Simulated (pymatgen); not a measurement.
# LiTiO₂: X-ray and neutron lines compared

LiTiO₂ (space group R3̄m, No. 166); a = 2.916 Å and c = 15.035 Å (computed by DFT). Both patterns were computed from this one structure by kinematic theory, for Ag Kα radiation (0.5609 Å) and neutrons of 2.0775 Å (nuclear scattering alone). The axis Q = 4π sin θ/λ doesn’t depend on the wavelength, so lines of the same planes stand at the same place.

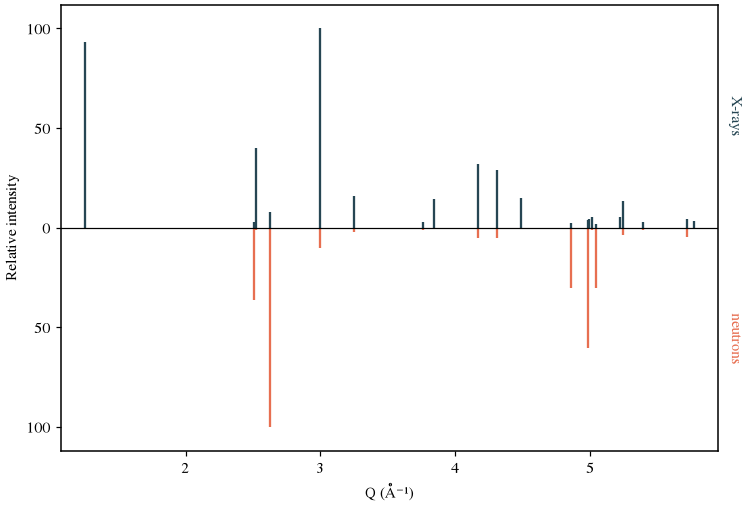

In the range that both cover, (104) (d = 2.096 Å) is the strongest line with X-rays and (012) (d = 2.394 Å) with neutrons. (012) goes from 8 % with X-rays to 100 % with neutrons. (104) goes from 100 % with X-rays to 10 % with neutrons. X-rays scatter from electrons, so Ti with 22 of them outweighs Li with 3, and the atoms' scattering falls off towards high Q. Neutrons scatter from nuclei, without such a fall-off, and with scattering lengths that have nothing to do with the number of electrons: −3.4 fm for Ti, 5.8 fm for O and −1.9 fm for Li. The negative sign of Ti and Li means a phase opposite to that of the other nuclei. The X-ray pattern was computed with the atoms at rest, the neutron pattern with B factors of 1.4 to 1.8 Å². Both patterns are scaled to their strongest line in the range shown; lines under about 0.5 % are missing. The run says nothing on whether this crystal structure is the stable one.

Measured cost of the runs behind these results (pymatgen, LiTiO2), all on 1 thread of Arm Neoverse V2, shared host:

| run | wall time |
| --- | --- |
| X-ray powder pattern | 1.2 s |
| neutron powder pattern | 1.2 s |
